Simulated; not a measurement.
**Where V_Mg puts its levels in the gap of LiMgVO4 (Cmcm)**

Aim: at which Fermi levels does V_Mg in LiMgVO4 (Cmcm) change its charge? The model is a cell of 56 host atoms with 1 Mg taken out.

Program: an electronic-structure code. Level of theory: place-levels on PBEsol runs: charge-transition levels and formation energies with image-charge correction and potential alignment at the atomic sites. Results are calculated unless marked as measured.

## (1) Starting point

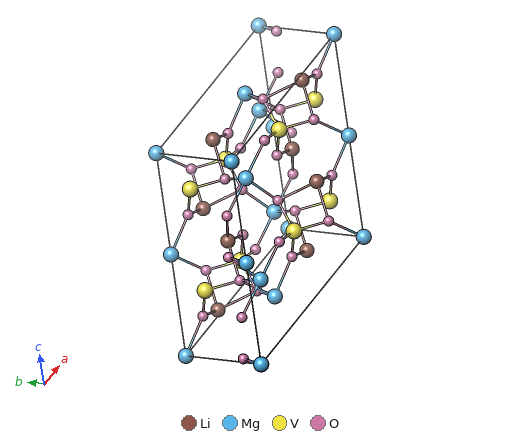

The starting structure, seen slightly off an axis (lithium brown, magnesium blue, vanadium yellow, oxygen pink). Bonds to atoms that aren't drawn are left out. Some periodic images of atoms are drawn too.

The cell holds 55 atoms: 8 Li, 7 Mg, 8 V and 32 O. Cell: a = 10.594 Å, b = 8.385 Å, c = 10.248 Å, α = 68.5°, β = 47.4°, γ = 64.1°. It derives from LiMgVO4 (space group Cmcm). Nearest the centre at fractional (0.250, 0.750, 0.750): O25 at 2.08 Å, O41 at 2.08 Å, O33 at 2.12 Å, O51 at 2.12 Å, O47 at 2.12 Å, O29 at 2.12 Å, Mg12 at 3.11 Å, Mg9 at 3.11 Å.

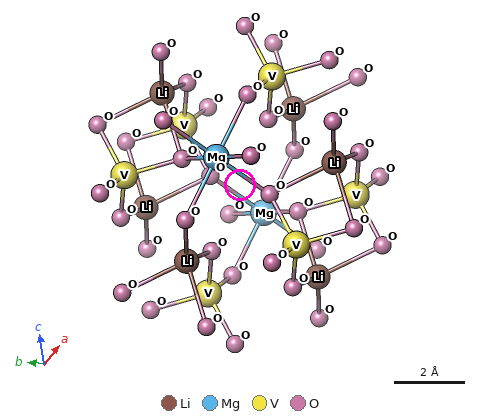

The atoms within 5 Å of the centre. A ring marks the centre wherever it is empty.

Screening for the image-charge correction: ε∞ = (3.63, 3.69, 3.60), ε0 = (12.15, 8.58, 7.38), from a response run on this crystal (DFPT, PBEsol) at that run's own cell.

The cell's shortest repeat is 8.4 Å.

## (2) Charge states

Levels follow from differences of total energies between charge states, each relaxed by itself.

Random displacements of about 0.05 Å break the site symmetry at the start, so that the relaxation can reach a distorted minimum if there is one. Forces are taken at one point at (¼, ¼, ¼). The cell holds 2 electrons more than the neutral one, with a uniform background that keeps it neutral on the whole.

The sampling was tested on the host first: at the k-points planned (1x1x1 shifted 0.25 0.25 0.25) its energy lies 0.001 eV an atom from the dense-mesh value, under the bound of 0.02 eV set for this test; that bounds the host's error, not the defect's.

One state's input; the others differ in charge, spin, start and seed, and in occupations where the table says so.

Contents of qm2.relax/input.yaml:

```yaml
crystal:
  lattice:
    - [0.0, 8.5717248, 6.22503206]
    - [5.61714234, 0.0, 6.22503206]
    - [5.61714234, 8.5717248, 0.0]
  atoms:
    - { symbol: Li, position: [0.4561773, 0.2938227, 0.2061773] }
    - { symbol: Li, position: [0.4561773, 0.2938227, 0.7061773] }
    - { symbol: Li, position: [0.9561773, 0.7938227, 0.2061773] }
    - { symbol: Li, position: [0.9561773, 0.7938227, 0.7061773] }
    - { symbol: Li, position: [0.0438227, 0.2061773, 0.2938227] }
[... 1 atom line left out ...]
    - { symbol: Li, position: [0.5438227, 0.7061773, 0.2938227] }
    - { symbol: Li, position: [0.5438227, 0.7061773, 0.7938227] }
    - { symbol: Mg, position: [0.0, 0.5, 0.0] }
    - { symbol: Mg, position: [0.0, 0.5, 0.5] }
[... 2 atom lines left out ...]
    - { symbol: Mg, position: [0.25, 0.75, 0.25] }
[... 3 atom lines left out ...]
    - { symbol: V, position: [0.30234376, 0.44765624, 0.05234376] }
    - { symbol: V, position: [0.30234376, 0.44765624, 0.55234376] }
    - { symbol: V, position: [0.80234376, 0.94765624, 0.05234376] }
[... 1 atom line left out ...]
    - { symbol: V, position: [0.19765624, 0.05234376, 0.44765624] }
    - { symbol: V, position: [0.19765624, 0.05234376, 0.94765624] }
    - { symbol: V, position: [0.69765624, 0.55234376, 0.44765624] }
[... 2 atom lines left out ...]
    - { symbol: O, position: [0.35567399, 0.61446977, 0.88553023] }
[... 3 atom lines left out ...]
    - { symbol: O, position: [0.25754378, 0.99245622, 0.76235582] }
[... 3 atom lines left out ...]
    - { symbol: O, position: [0.24245622, 0.50754378, 0.73764418] }
[... 7 atom lines left out ...]
    - { symbol: O, position: [0.14432601, 0.88553023, 0.61446977] }
[... 5 atom lines left out ...]
    - { symbol: O, position: [0.98764418, 0.76235582, 0.99245622] }
[... 3 atom lines left out ...]
    - { symbol: O, position: [0.51235582, 0.73764418, 0.50754378] }
[... 3 atom lines left out ...]
    - { symbol: O, position: [0.63553023, 0.89432601, 0.60567399] }
  supercell: [1, 1, 1]
  defects: [{ vacancy: 13 }]
total_charge: -2
basis:
  ecutwfc: 420
  xc_grid: 2
hamiltonian:
  xc: pbesol
kpoints:
  mp_grid: { grid: [1, 1, 1], shift: [0.25, 0.25, 0.25] }
scf:
  occupations: { method: fixed }
  max_iter: 100
output:
  forces: true
  charged_corrections: { epsilon: [3.63, 3.69, 3.6], static_epsilon: [12.15, 8.58, 7.38] }
relax:
  f_tol: 0.02
  max_steps: 80
  random_displacement: { amplitude: 0.05, seed: 6120 }
checkpoint:
  write: "../qm2.relax.run"
  compress: false
  write_wavefunctions: true
  write_every: 100000
```

Launch:

```console
dft run input.yaml --threads 4 --pin off --max-ram 7536MiB --backend cpu --events-out ev --progress --plain --runs-dir out
```

Defect states can disperse in a cell of this size, so the energy is taken again at a 2×2×2 shifted mesh, on the relaxed structure.

The run of this state that the levels use, under PBEsol:

Contents of qm2.point/input.yaml:

```yaml
crystal:
  checkpoint: "../qm2.relax.run"
  host: checkpoint
total_charge: -2
basis:
  ecutwfc: 420
  xc_grid: 2
hamiltonian:
  xc: pbesol
kpoints:
  mp_grid: { grid: [2, 2, 2], shift: [0.5, 0.5, 0.5] }
scf:
  occupations: { method: fermi_dirac, width: 0.01 }
  max_iter: 100
output:
  forces: true
  eigenvalues: true
  charged_corrections:
    epsilon: [3.63, 3.69, 3.6]
    static_epsilon: [12.15, 8.58, 7.38]
    defect_position: [0.25, 0.75, 0.75]
  eigenstates: { localisation: true }
  populations: true
checkpoint:
  read: "../qm2.relax.run"
  write: "../qm2.point.run"
  compress: false
  write_wavefunctions: false
  write_every: 100000
```

Relaxations under PBEsol at one point at (¼, ¼, ¼); times on 4 threads of Arm Neoverse V1, shared host:

| charge | moment (μB) | occupations | outcome | steps | largest displacement against the far atoms (Å) | time |
| --- | --- | --- | --- | --- | --- | --- |
| −2 | 0 | fixed | converged | 6 | 0.20 | 48 s |
| −1 | 1 | fixed | converged | 7 | 0.20 | 2.4 min |
| 0 | 0 | fixed | not converged | 3 | - | 87 s |
| 0 | 0 | fermi-dirac | converged | 9 | 0.21 | 1.9 min |
| 0 | 2 | fixed | converged | 9 | 0.22 | 2.9 min |
| +1 | 1 | fixed | not converged | 1 | - | 4.7 min |
| +1 | 1 | fermi-dirac | converged | 8 | 0.24 | 2.9 min |
| +1 | 3 | fixed | converged | 11 | 0.30 | 3.5 min |

Single points under PBEsol at a 2×2×2 shifted mesh; times on 4 threads of Arm Neoverse V1, shared host:

| charge | moment (μB) | occupations | outcome | time |
| --- | --- | --- | --- | --- |
| −2 | 0 | fermi-dirac | converged | 41 s |
| −1 | 1 | fermi-dirac | converged | 2.1 min |
| 0 | 0 | fermi-dirac | converged | 66 s |
| 0 | 2 | fermi-dirac | converged | 2.7 min |
| +1 | 1 | fermi-dirac | converged | 1.9 min |
| +1 | 3 | fermi-dirac | converged | 2.2 min |

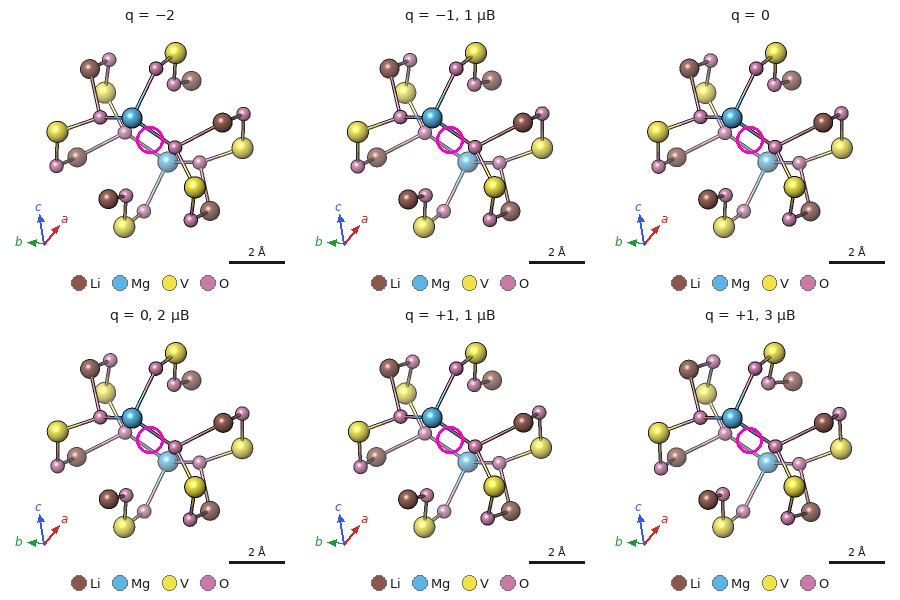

The structures near the centre after relaxation with PBEsol, by charge. A ring marks the centre wherever it is empty.

Distances (Å) from the ideal centre to the nearest atoms after relaxation with PBEsol:

| charge | moment (μB) | 1. | 2. | 3. | 4. | 5. | 6. |
| --- | --- | --- | --- | --- | --- | --- | --- |
| −2 | 0 | O 2.22 | O 2.23 | O 2.32 | O 2.32 | O 2.32 | O 2.32 |
| −1 | 1 | O 2.22 | O 2.23 | O 2.32 | O 2.32 | O 2.32 | O 2.32 |
| 0 | 0 | O 2.22 | O 2.22 | O 2.32 | O 2.33 | O 2.33 | O 2.33 |
| 0 | 2 | O 2.21 | O 2.22 | O 2.32 | O 2.33 | O 2.34 | O 2.34 |
| +1 | 1 | O 2.22 | O 2.22 | O 2.34 | O 2.34 | O 2.35 | O 2.35 |
| +1 | 3 | O 2.23 | O 2.24 | O 2.34 | O 2.35 | O 2.35 | O 2.35 |

## (3) Placing the levels, PBEsol

A charged cell interacts with its images and the background, and its potential has another zero than the host's. place-levels removes the first by a point-charge model, screened by the static dielectric constant since the ions have relaxed around the charge, and the second by comparing potentials at atoms far from the defect.

The host is a run of the defect-free crystal in the same cutoffs, grids and k-points, so that basis and sampling errors cancel in part in the differences. Its band edges come from a run of the primitive cell that searches the zone for them. The host is run in a cell of 28 atoms on a matching mesh. Chemical potentials are energies per atom of Mg (hcp), run with the same functional and cutoff.

Contents of levels.point.yaml:

```yaml
host:
  run: host.point.run
  levels_from: { run: edges.point.run }
states: [qm2.point.run, qm1_M1.point.run, q0.point.run, q0_M2.point.run, qp1_M1.point.run, qp1_M3.point.run]
geometry_from:
  qm2.point.run: qm2.relax.run
  qm1_M1.point.run: qm1_M1.relax.run
  q0.point.run: q0.relax_smeared.run
  q0_M2.point.run: q0_M2.relax.run
  qp1_M1.point.run: qp1_M1.relax_smeared.run
  qp1_M3.point.run: qp1_M3.relax.run
  host.point.run: host.relax.run
chemical_potentials:
  Mg:
    energy: -1912.053531
    dataset: "<sha256 of the dataset>"
epsilon: [3.63, 3.69, 3.6]
static_epsilon: [12.15, 8.58, 7.38]
vertical:
  - { from: qm2.point.run, to: qm2.point_neutral.run }
  - { from: qm1_M1.point.run, to: qm1_M1.point_neutral.run }
  - { from: qp1_M1.point.run, to: qp1_M1.point_neutral.run }
  - { from: qp1_M3.point.run, to: qp1_M3.point_neutral.run }
```

Launch:

```console
dft place-levels levels.point.yaml -- --threads 4 --pin off --max-ram 7536MiB
```

Numbers of over 12 decimals in the logs are rounded to 6 here.

What it wrote:

```text
[... repeated set-up lines and file paths are left out, and long positions are rounded to six places ...]
(+1/0) 0.000 eV above the valence edge (-0.205 eV without the band-filling correction), 3.414 eV under the conduction edge
(0/-1) 0.066 eV above the valence edge, 3.348 eV under the conduction edge
(-1/-2) 0.505 eV above the valence edge, 2.909 eV under the conduction edge
formation energy of charge +1: +9.570 eV with the Fermi level at the valence edge
formation energy of charge 0: +9.570 eV with the Fermi level at the valence edge
formation energy of charge -1: +9.636 eV with the Fermi level at the valence edge
formation energy of charge -2: +10.141 eV with the Fermi level at the valence edge
vertical -2 to 0: no energy, since no alignment is typed
  the change from vertical[0].from (qm2.point.run) to vertical[0].to (qm2.point_neutral.run): by its potential at epsilon [3.63, 3.69, 3.6] it stands at 0.250 0.252 0.256, with an rms radius of about 5.4 Å (2.5 3.4 3.4 Å across the planes of the cell's [...]
vertical -1 to 0: no energy, since no alignment is typed
  the change from vertical[1].from (qm1_M1.point.run) to vertical[1].to (qm1_M1.point_neutral.run): by its potential at epsilon [3.63, 3.69, 3.6] it stands at 0.251 0.251 0.250, with an rms radius of about 5.2 Å (2.6 3.2 3.2 Å across the planes of the cell's [...]
vertical +1 to 0: no energy, since no alignment is typed
  the change from vertical[2].from (qp1_M1.point.run) to vertical[2].to (qp1_M1.point_neutral.run): by its potential at epsilon [3.63, 3.69, 3.6] it stands at 0.259 0.235 0.296, with an rms radius of about 4.9 Å (2.0 3.2 3.0 Å across the planes of the cell's [...]
vertical +1 to 0: no energy, since no alignment is typed
  the change from vertical[3].from (qp1_M3.point.run) to vertical[3].to (qp1_M3.point_neutral.run): by its potential at epsilon [3.63, 3.69, 3.6] it stands at 0.182 0.078 0.239, with an rms radius of about 4.7 Å (2.0 3.2 2.8 Å across the planes of the cell's [...]
  edges by pbesol of host.levels_from (edges.point.run), its mesh sampled to repeats of 30.74 Å (the valence edge +0.114 eV and the conduction edge -0.045 eV from those of the host's own run), gap 3.414 eV; the host is sampled to repeats of 16.77 Å
  the defect's cells are sampled to repeats of 16.77 Å, like sampling
  charge +1: -56094.8436 eV with its correction of -0.279 eV, at epsilon [12.15, 8.58, 7.38], aligned at sites: -0.5459 eV, mean over 27 atomic sites at or beyond 4.19 Å from the defect at [0.2500, 0.7500, 0.7500], with +0.014380 for the charge's moments and [...]
  states[5] (qp1_M3.point.run): levels filled in part (TS 0.002 eV): its energy is of no whole electron's
  charge 0: +0.000 eV for its dipole among its images, +0.000 omitted
  states[3] (q0_M2.point.run): levels filled in part (TS 0.004 eV): its energy is of no whole electron's
  charge -1: -56084.3696 eV with its correction of +0.544 eV, at epsilon [12.15, 8.58, 7.38], aligned at sites: -0.2771 eV, mean over 27 atomic sites at or beyond 4.19 Å from the defect at [0.2500, 0.7500, 0.7500], with +0.051623 for the charge's moments and [...]
  states[1] (qm1_M1.point.run): levels filled in part (TS 0.004 eV): its energy is of no whole electron's
  charge -2: -56078.5578 eV with its correction of +1.403 eV, at epsilon [12.15, 8.58, 7.38], aligned at sites: -0.1681 eV, mean over 27 atomic sites at or beyond 4.19 Å from the defect at [0.2500, 0.7500, 0.7500], with +0.060396 for the charge's moments and [...]
  charge +1: states[4] (qp1_M1.point.run) stands 0.001 eV higher, with a moment of 1.00 μB against 3.00
  states[4] (qp1_M1.point.run): levels filled in part (TS 0.001 eV): its energy is of no whole electron's
  charge 0: states[2] (q0.point.run) stands 0.062 eV higher, with a moment of 0.00 μB against 2.00
  states[2] (q0.point.run): levels filled in part (TS 0.015 eV): its energy is of no whole electron's
  of states[5] (qp1_M3.point.run): it parts from the run at its places by a charge that spreads by about 3.2 Å along one vector (1.3 Å or more is wide), by its potential at epsilon [3.63, 3.69, 3.6], taken for that of held ions (one typed too small widens [...]
  of states[1] (qm1_M1.point.run): it parts from the run at its places by a charge that spreads by about 3.2 Å along one vector (1.3 Å or more is wide), by its potential at epsilon [3.63, 3.69, 3.6], taken for that of held ions (one typed too small widens [...]
  of states[0] (qm2.point.run): it parts from the run at its places by a charge that spreads by about 3.4 Å along one vector (1.3 Å or more is wide), by its potential at epsilon [3.63, 3.69, 3.6], taken for that of held ions (one typed too small widens it), [...]
  of states[4] (qp1_M1.point.run): it parts from the run at its places by a charge that spreads by about 3.2 Å along one vector (1.3 Å or more is wide), by its potential at epsilon [3.63, 3.69, 3.6], taken for that of held ions (one typed too small widens [...]
  of vertical[0].from (qm2.point.run): its displacements don't fall off away from the defect: farther atoms stand 0.017 Å off the host's places. [...]
  vertical[0].to (qm2.point_neutral.run): levels filled in part (TS 0.014 eV): its energy is of no whole electron's
  of vertical[0].to (qm2.point_neutral.run): its displacements don't fall off away from the defect: farther atoms stand 0.017 Å off the host's places. [...]
  vertical[1].from (qm1_M1.point.run): levels filled in part (TS 0.004 eV): its energy is of no whole electron's
  of vertical[1].from (qm1_M1.point.run): its displacements don't fall off away from the defect: farther atoms stand 0.012 Å off the host's places. [...]
  vertical[1].to (qm1_M1.point_neutral.run): levels filled in part (TS 0.015 eV): its energy is of no whole electron's
  of vertical[1].to (qm1_M1.point_neutral.run): its displacements don't fall off away from the defect: farther atoms stand 0.012 Å off the host's places. [...]
  vertical[2].from (qp1_M1.point.run): levels filled in part (TS 0.001 eV): its energy is of no whole electron's
  of vertical[2].from (qp1_M1.point.run): of the run under geometry_from: seeded_moment_not_kept; [...]
  vertical[2].to (qp1_M1.point_neutral.run): levels filled in part (TS 0.014 eV): its energy is of no whole electron's
  vertical[3].from (qp1_M3.point.run): levels filled in part (TS 0.002 eV): its energy is of no whole electron's
  of vertical[3].from (qp1_M3.point.run): it parts from the run at its places by a charge that spreads by about 3.2 Å along one vector (1.3 Å or more is wide), by its potential at epsilon [3.63, 3.69, 3.6], taken for that of held ions (one typed too small [...]
  vertical[3].to (qp1_M3.point_neutral.run): levels filled in part (TS 0.012 eV): its energy is of no whole electron's
```

Wall time 0.58 s (4 threads of Arm Neoverse V1, shared host).

Under PBEsol the gap is 3.41 eV, (+1/0) 0.00 (with band filling), (0/−1) 0.07, (−1/−2) 0.51 eV.

(Continued in part 2 of 2.)

[Logs are printed without paths, hosts, clocks, repeated set-up lines and the standing remarks that a program may print on its own settings, such as how far it seeks lower states.]

[Hosts, paths, dates, database ids (printed as entryN), source tags and the programs' standing remarks are cut or masked in the printed files.]

[Where a table of states has a column of steps, it counts the stored structures, which are thinned; the runs took as many ionic steps or more.]

[A defect's name tells the site on which it was built; relaxed atoms can leave that site.]

[For some hosts the program warned that the k-mesh of the response run may be too coarse for force constants and the static dielectric constant; such warnings are not shown here.]
